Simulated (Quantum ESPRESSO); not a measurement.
# Angle-resolved view of monolayer GeS, part 6 of 7

Wanted: the bands by layer, the work function or ionisation potential, and valence spectra of monolayer GeS.

Quantum ESPRESSO 7.5; DFT, PBEsol, plane waves, ultrasoft GBRV pseudopotentials, scalar-relativistic (the session's first sound run).

So far, gap on the k-mesh (eV): step 3 (relaxation) 1.60; step 4 (self-consistent run) 1.49.

**7. Bands by layer (continued)**

States with weight above 0.08 nearest the zero at X of the zone, within the window kept, -7.6 to 4.0 eV (levels that the program groups as degenerate share a row):

```csv
E (eV),"weight, total","weight, top","weight, middle"
-3.25,2.00,0.46,0.57
-2.32,2.00,0.50,0.47
-0.99,2.00,0.60,0.37
1.79,2.00,0.59,0.26
2.58,2.00,0.56,0.29
3.84,2.00,0.61,0.28
```

States with weight above 0.08 nearest the zero at Γ of the zone, within the window kept, -7.6 to 4.0 eV (levels that the program groups as degenerate share a row):

```csv
E (eV),"weight, total","weight, top","weight, middle"
-4.93,1.00,0.30,0.19
-4.25,1.00,0.33,0.19
-3.75,1.00,0.21,0.26
-3.08,1.00,0.20,0.22
-1.75,1.00,0.30,0.09
-1.61,1.00,0.27,0.10
-0.12,1.00,0.35,0.20
1.75,1.00,0.33,0.14
2.82,1.00,0.22,0.25
3.64,1.00,0.27,0.16
```

States with weight above 0.08 nearest the zero at Y of the zone, within the window kept, -7.6 to 4.0 eV (levels that the program groups as degenerate share a row):

```csv
E (eV),"weight, total","weight, top","weight, middle"
-2.68,2.00,0.62,0.57
-2.06,2.00,0.44,0.36
-0.34,2.00,0.49,0.45
2.29,2.00,0.62,0.22
3.54,2.00,0.56,0.29
3.71,2.00,0.62,0.28
```

States with weight above 0.08 nearest the zero at S of the zone, within the window kept, -7.6 to 4.0 eV (levels that the program groups as degenerate share a row):

```csv
E (eV),"weight, total","weight, top","weight, middle"
-4.65,2.00,0.48,0.45
-3.80,2.00,0.56,0.33
-1.38,2.00,0.70,0.37
3.61,2.00,0.59,0.44
```

**8. With spin–orbit coupling: self-consistent run**

This step: DFT, PBEsol, plane waves, norm-conserving PseudoDojo pseudopotentials, with spin-orbit coupling (Quantum ESPRESSO 7.5).

Spin–orbit coupling splits and shifts levels of heavy atoms, so the bands are solved again with spinors.

scf.in reads:

```
&control
  calculation = 'scf'
  prefix = 'pes'
  outdir = './tmp'
  pseudo_dir = './pp'
  tprnfor = .true.
/
&system
  ibrav = 0
  nat = 4
  ntyp = 2
  ecutwfc = 78.0
  ecutrho = 312.0
  occupations = 'smearing'
  nbnd = 56
  smearing = 'fd'
  degauss = 0.00147
  noncolin = .true.
  lspinorb = .true.
/
&electrons
  conv_thr = 2.4e-08
  mixing_beta = 0.3
  electron_maxstep = 120
  mixing_mode = 'local-TF'
/
ATOMIC_SPECIES
Ge 72.6300 Ge.upf
S 32.0600 S.upf
CELL_PARAMETERS angstrom
 3.645999740 0.000000000 0.000000000
 0.000000000 4.298998300 0.000000000
 0.000000000 0.000000000 17.681038770
ATOMIC_POSITIONS crystal
Ge 0.750000000 0.620659780 0.570813850
S 0.250000000 1.004740220 0.561165790
S 0.750000000 0.504740220 0.438834210
Ge 0.250000000 0.120659780 0.429186150
K_POINTS automatic
8 6 1 0 0 0
```

The run is started by

```bash
$ OMP_NUM_THREADS=1 mpirun -n 4 pw.x -nk 4 -in scf.in > scf.out
```

The program printed:

```text
[banner, memory and clock lines left out]
Program PWSCF v.7.5 starts

          URL

     Message from routine setup:
     using ibrav=0 with symmetry is DISCOURAGED, use correct ibrav instead

     G-vector sticks info

     bravais-lattice index     =            0
     lattice parameter (alat)  =       6.8899  a.u.
     unit-cell volume          =    1870.2010 (a.u.)^3
     number of atoms/cell      =            4
     number of atomic types    =            2
     number of electrons       =        40.00
     number of Kohn-Sham states=           56
     kinetic-energy cutoff     =      78.0000  Ry
     charge density cutoff     =     312.0000  Ry
     scf convergence threshold =      2.4E-08
     mixing beta               =       0.3000
     number of iterations used =            8  local-TF  mixing
     Exchange-correlation= PBESOL
                           (   1   4  10   8   0   0   0)
     Non magnetic calculation with spin-orbit

     celldm(1)=   6.889941  celldm(2)=   0.000000  celldm(3)=   0.000000
     celldm(4)=   0.000000  celldm(5)=   0.000000  celldm(6)=   0.000000

     crystal axes: (cart. coord. in units of alat)
               a(1) = (   1.000000   0.000000   0.000000 )
               a(2) = (   0.000000   1.179100   0.000000 )
               a(3) = (   0.000000   0.000000   4.849435 )

     reciprocal axes: (cart. coord. in units 2 pi/alat)
               b(1) = (  1.000000  0.000000  0.000000 )
               b(2) = (  0.000000  0.848104  0.000000 )
               b(3) = (  0.000000  0.000000  0.206210 )

     PseudoPot. # 1 for Ge read from file:
     ./pp/Ge.upf
     Pseudo is Norm-conserving + core correction, Zval = 14.0
     Generated using ONCVPSP code by D. R. Hamann
     Using radial grid of 1560 points, 10 beta functions with:
                l(1) =   0
                l(2) =   0
                l(3) =   1
                l(4) =   1
                l(5) =   1
                l(6) =   1
                l(7) =   2
                l(8) =   2
                l(9) =   2
               l(10) =   2

     PseudoPot. # 2 for S  read from file:
     ./pp/S.upf
     Pseudo is Norm-conserving + core correction, Zval =  6.0
     Generated using ONCVPSP code by D. R. Hamann
     Using radial grid of 1146 points, 10 beta functions with:
                l(1) =   0
                l(2) =   0
                l(3) =   1
                l(4) =   1
                l(5) =   1
                l(6) =   1
                l(7) =   2
                l(8) =   2
                l(9) =   2
               l(10) =   2

     atomic species   valence    mass     pseudopotential
     Ge               14.00    72.63000     Ge( 1.00)
     S                 6.00    32.06000     S ( 1.00)

      4 Sym. Ops. (no inversion) found ( 3 have fractional translation)

   Cartesian axes

     site n.     atom                  positions (alat units)
         1        Ge     tau(   1) = (   0.7500000   0.7318199   2.7681247  )
         2        S      tau(   2) = (   0.2500000   1.1846892   2.7213370  )
         3        S      tau(   3) = (   0.7500000   0.5951392   2.1280980  )
         4        Ge     tau(   4) = (   0.2500000   0.1422699   2.0813103  )

     number of k points=    20  Fermi-Dirac smearing, width (Ry)=  0.0015
                       cart. coord. in units 2pi/alat
        k(    1) = (   0.0000000   0.0000000   0.0000000), wk =   0.0208333
        k(    2) = (   0.0000000   0.1413507   0.0000000), wk =   0.0416667
        k(    3) = (   0.0000000   0.2827015   0.0000000), wk =   0.0416667
        k(    4) = (   0.0000000  -0.4240522   0.0000000), wk =   0.0208333
        k(    5) = (   0.1250000   0.0000000   0.0000000), wk =   0.0416667
        k(    6) = (   0.1250000   0.1413507   0.0000000), wk =   0.0833333
        k(    7) = (   0.1250000   0.2827015   0.0000000), wk =   0.0833333
        k(    8) = (   0.1250000  -0.4240522   0.0000000), wk =   0.0416667
        k(    9) = (   0.2500000   0.0000000   0.0000000), wk =   0.0416667
        k(   10) = (   0.2500000   0.1413507   0.0000000), wk =   0.0833333
        k(   11) = (   0.2500000   0.2827015   0.0000000), wk =   0.0833333
        k(   12) = (   0.2500000  -0.4240522   0.0000000), wk =   0.0416667
        k(   13) = (   0.3750000   0.0000000   0.0000000), wk =   0.0416667
        k(   14) = (   0.3750000   0.1413507   0.0000000), wk =   0.0833333
        k(   15) = (   0.3750000   0.2827015   0.0000000), wk =   0.0833333
        k(   16) = (   0.3750000  -0.4240522   0.0000000), wk =   0.0416667
        k(   17) = (  -0.5000000   0.0000000   0.0000000), wk =   0.0208333
        k(   18) = (  -0.5000000   0.1413507   0.0000000), wk =   0.0416667
        k(   19) = (  -0.5000000   0.2827015   0.0000000), wk =   0.0416667
        k(   20) = (  -0.5000000  -0.4240522   0.0000000), wk =   0.0208333

     Dense  grid:   173985 G-vectors     FFT dimensions: (  40,  48, 192)

     Initial potential from superposition of free atoms

     starting charge      39.9984, renormalised to      40.0000

     negative rho (up, down):  1.365E-05 0.000E+00
     Starting wfcs are   52 randomized atomic wfcs +    4 random wfcs

     per-process dynamical memory:   434.2 Mb

     Self-consistent Calculation

     iteration #  1     ecut=    78.00 Ry     beta= 0.30
     Davidson diagonalization with overlap
     ethr =  1.00E-02,  avg # of iterations =  5.6

     Threshold (ethr) on eigenvalues was too large:
     Diagonalizing with lowered threshold

     Davidson diagonalization with overlap
     ethr =  2.93E-04,  avg # of iterations =  3.5

     total energy              =    -400.89031140 Ry
     estimated scf accuracy    <       0.11719259 Ry

     iteration #  2     ecut=    78.00 Ry     beta= 0.30
     Davidson diagonalization with overlap
     ethr =  2.93E-04,  avg # of iterations =  1.2

     total energy              =    -400.86737602 Ry
     estimated scf accuracy    <       0.06157770 Ry

     iteration #  3     ecut=    78.00 Ry     beta= 0.30
     Davidson diagonalization with overlap
     ethr =  1.54E-04,  avg # of iterations =  5.0

     total energy              =    -400.87625808 Ry
     estimated scf accuracy    <       0.00434484 Ry

     iteration #  4     ecut=    78.00 Ry     beta= 0.30
     Davidson diagonalization with overlap
     ethr =  1.09E-05,  avg # of iterations =  6.2

     total energy              =    -400.87626265 Ry
     estimated scf accuracy    <       0.00186334 Ry

     iteration #  5     ecut=    78.00 Ry     beta= 0.30
     Davidson diagonalization with overlap
     ethr =  4.66E-06,  avg # of iterations =  4.2

     total energy              =    -400.87580462 Ry
     estimated scf accuracy    <       0.00123163 Ry

     iteration #  6     ecut=    78.00 Ry     beta= 0.30
     Davidson diagonalization with overlap
     ethr =  3.08E-06,  avg # of iterations =  7.3

     total energy              =    -400.87583134 Ry
     estimated scf accuracy    <       0.00063647 Ry

     iteration #  7     ecut=    78.00 Ry     beta= 0.30
     Davidson diagonalization with overlap
     ethr =  1.59E-06,  avg # of iterations =  2.9

     negative rho (up, down):  3.477E-04 0.000E+00

     total energy              =    -400.87585793 Ry
     estimated scf accuracy    <       0.00026518 Ry

     iteration #  8     ecut=    78.00 Ry     beta= 0.30
     Davidson diagonalization with overlap
     ethr =  6.63E-07,  avg # of iterations =  5.3

     negative rho (up, down):  8.684E-04 0.000E+00

     total energy              =    -400.87593375 Ry
     estimated scf accuracy    <       0.00013406 Ry

     iteration #  9     ecut=    78.00 Ry     beta= 0.30
     Davidson diagonalization with overlap
     ethr =  3.35E-07,  avg # of iterations =  3.2

     negative rho (up, down):  4.784E-04 0.000E+00

     total energy              =    -400.87598859 Ry
     estimated scf accuracy    <       0.00005667 Ry

     iteration # 10     ecut=    78.00 Ry     beta= 0.30
     Davidson diagonalization with overlap
     ethr =  1.42E-07,  avg # of iterations =  6.9

     negative rho (up, down):  1.021E-04 0.000E+00

     total energy              =    -400.87599762 Ry
     estimated scf accuracy    <       0.00000349 Ry

     iteration # 11     ecut=    78.00 Ry     beta= 0.30
     Davidson diagonalization with overlap
     ethr =  8.73E-09,  avg # of iterations =  5.5

     negative rho (up, down):  1.276E-05 0.000E+00

     total energy              =    -400.87599923 Ry
     estimated scf accuracy    <       0.00000091 Ry

     iteration # 12     ecut=    78.00 Ry     beta= 0.30
     Davidson diagonalization with overlap
     ethr =  2.28E-09,  avg # of iterations =  5.2

     End of self-consistent calculation

          k = 0.0000 0.0000 0.0000 ( 21753 PWs)   bands (ev):

   -25.7192 -25.7192 -25.7168 -25.7168 -25.6656 -25.6656 -25.6635 -25.6635
   -25.1465 -25.1465 -25.1434 -25.1434 -25.1022 -25.1022 -25.0979 -25.0979
   -25.0759 -25.0759 -25.0731 -25.0731 -15.4516 -15.4516 -13.5732 -13.5732
    -8.7433  -8.7433  -6.1114  -6.1114  -5.4342  -5.4342  -4.9285  -4.9285
    -4.2512  -4.2512  -2.9462  -2.9462  -2.7739  -2.7739  -1.2933  -1.2933
     0.5619   0.5619   1.6542   1.6542   2.4678   2.4678   3.2599   3.2599
     3.3475   3.3475   4.0262   4.0262   4.2598   4.2598   5.1261   5.1261

          k = 0.0000 0.1414 0.0000 ( 21795 PWs)   bands (ev):

   -25.7190 -25.7190 -25.7169 -25.7169 -25.6653 -25.6653 -25.6635 -25.6635
   -25.1463 -25.1463 -25.1436 -25.1436 -25.1016 -25.1016 -25.0979 -25.0979
   -25.0757 -25.0757 -25.0733 -25.0733 -15.3107 -15.3107 -13.6296 -13.6296
    -9.0461  -9.0461  -6.9490  -6.9490  -5.0868  -5.0868  -4.3956  -4.3956
    -4.1070  -4.1070  -2.7849  -2.7849  -2.2347  -2.2347  -1.6409  -1.6409
     0.8240   0.8240   1.8606   1.8606   1.8637   1.8637   2.8561   2.8561
     3.4656   3.4656   4.2407   4.2407   4.3440   4.3440   4.4061   4.4061

          k = 0.0000 0.2827 0.0000 ( 21775 PWs)   bands (ev):

   -25.7185 -25.7185 -25.7173 -25.7173 -25.6647 -25.6647 -25.6636 -25.6636
   -25.1458 -25.1458 -25.1442 -25.1442 -25.1004 -25.1004 -25.0983 -25.0983
[...]
k = 0.0000-0.4241 0.0000 ( 21730 PWs)   bands (ev):

[...]
k = 0.1250 0.0000 0.0000 ( 21773 PWs)   bands (ev):

[...]
k = 0.1250 0.1414 0.0000 ( 21757 PWs)   bands (ev):

[...]
k = 0.1250 0.2827 0.0000 ( 21772 PWs)   bands (ev):

[...]
k = 0.1250-0.4241 0.0000 ( 21782 PWs)   bands (ev):

[...]
k = 0.2500 0.0000 0.0000 ( 21755 PWs)   bands (ev):

[...]
k = 0.2500 0.1414 0.0000 ( 21761 PWs)   bands (ev):

[...]
k = 0.2500 0.2827 0.0000 ( 21748 PWs)   bands (ev):

[...]
k = 0.2500-0.4241 0.0000 ( 21746 PWs)   bands (ev):

[...]
k = 0.3750 0.0000 0.0000 ( 21798 PWs)   bands (ev):

[...]
k = 0.3750 0.1414 0.0000 ( 21769 PWs)   bands (ev):

[...]
k = 0.3750 0.2827 0.0000 ( 21702 PWs)   bands (ev):

[...]
k = 0.3750-0.4241 0.0000 ( 21720 PWs)   bands (ev):

[...]
k =-0.5000 0.0000 0.0000 ( 21840 PWs)   bands (ev):

[...]
k =-0.5000 0.1414 0.0000 ( 21788 PWs)   bands (ev):

[...]
k =-0.5000 0.2827 0.0000 ( 21742 PWs)   bands (ev):

[...]
4.5737   4.6018   4.6091   4.6133   5.3520   5.3588   5.3603   5.3628

          k =-0.5000-0.4241 0.0000 ( 21668 PWs)   bands (ev):

   -25.7176 -25.7176 -25.7161 -25.7161 -25.6651 -25.6651 -25.6631 -25.6631
   -25.1442 -25.1442 -25.1421 -25.1421 -25.1048 -25.1048 -25.0970 -25.0970
   -25.0756 -25.0756 -25.0703 -25.0703 -13.5872 -13.5872 -13.5819 -13.5819
    -8.8612  -8.8612  -8.8566  -8.8566  -5.8327  -5.8327  -5.8208  -5.8208
    -5.0025  -5.0025  -4.9572  -4.9572  -2.5780  -2.5780  -2.5405  -2.5405
     2.4070   2.4070   2.4462   2.4462   3.7079   3.7079   3.7095   3.7095
     4.8458   4.8458   4.8600   4.8600   5.9900   5.9900   5.9908   5.9908

     the Fermi energy is    -0.3316 ev

!    total energy              =    -400.87599977 Ry
     estimated scf accuracy    <       0.00000002 Ry
     smearing contrib. (-TS)   =      -0.00000000 Ry
     internal energy E=F+TS    =    -400.87599977 Ry

     The total energy is F=E-TS. E is the sum of the following terms:
     one-electron contribution =   -1299.58926512 Ry
     hartree contribution      =     661.13369136 Ry
     xc contribution           =     -98.74904630 Ry
     ewald contribution        =     336.32862030 Ry

     convergence has been achieved in  12 iterations

     Forces acting on atoms (cartesian axes, Ry/au):

     atom    1 type  1   force =     0.00000000    0.00063569   -0.00077321
     atom    2 type  2   force =     0.00000000   -0.00063569    0.00098639
     atom    3 type  2   force =     0.00000000   -0.00063569   -0.00098639
     atom    4 type  1   force =     0.00000000    0.00063569    0.00077321

     Total force =     0.002181     Total SCF correction =     0.000554
     SCF correction compared to forces is large: reduce conv_thr to get better values

     XML data file, charge density, pseudopotentials, collected wavefunctions

                                        0.00s GPU  (     430 calls)
```

It took 4.9 min on 4 MPI ranks of Intel Xeon Platinum 8375C at 2.90GHz (Ice Lake), shared host; 20 min of CPU time.

This step gave:

```
free energy       : -5454.1958 eV
Fermi energy      : -0.3316 eV
gap on the k-mesh : 1.454 eV
```

**9. With spin–orbit coupling: planar potential**

pp.x writes the bare plus Hartree potential and average.x takes its planar mean, whose flat part in the vacuum is the vacuum level.

pp.in reads:

```
&inputpp
  prefix = 'pes'
  outdir = './tmp'
  filplot = 'v.dat'
  plot_num = 11
/
```

average.in reads:

```
1
v.dat
1.0
400
3
3.779
```

The run is started by

```bash
$ OMP_NUM_THREADS=1 pp.x -in pp.in > pp.out
$ OMP_NUM_THREADS=1 average.x < average.in > average.out
```

The program printed:

```text
[banner, memory and clock lines left out]
Program POST-PROC v.7.5 starts

          URL

     ./tmp/pes.save/

     IMPORTANT: XC functional enforced from input :
     Exchange-correlation= PBESOL
                           (   1   4  10   8   0   0   0)
     Any further DFT definition will be discarded
     Please, verify this is what you really want

     G-vector sticks info

     Calling punch_plot, plot_num =  11
     Writing data to file  v.dat
     Message from routine chdens:
     namelist plot not found or invalid, exiting
```

Elapsed: 2.9 s, on 1 MPI rank.

This step gave:

```
ionisation potential, upper face                                    : 4.904 eV
upper vacuum level less the lowest empty level (Kohn–Sham affinity) : 3.543 eV
ionisation potential, lower face                                    : 4.904 eV
```

From the valence-band maximum. Planar mean, electrostatic potential against z:

```csv
z (Å),"planar mean, electrostatic potential (eV)"
0,4.90
1,4.90
2,4.90
3,4.90
4,4.90
5,4.88
6,4.51
7,-2.13
8,-10.4
9,1.18
10,-13.3
11,1.96
12,4.75
13,4.90
14,4.90
15,4.90
16,4.90
17,4.90
```

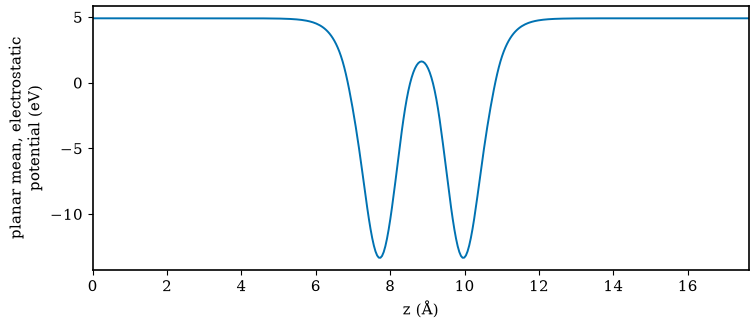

Planar mean, electrostatic potential, plotted against z.

[end of part 6 of 7]

[Logs are printed without paths, hosts, clocks, repeated set-up lines and the standing remarks that a program may print on its own settings, such as how far it seeks lower states.]

[Hosts, paths, dates, database ids (printed as entryN), source tags and the programs' standing remarks are cut or masked in the printed files.]

[Maps of the electrostatic potential energy from the unnamed code leave out the sawtooth potential of an applied field or a dipole correction, so their vacuum need not be flat; work functions include it.]
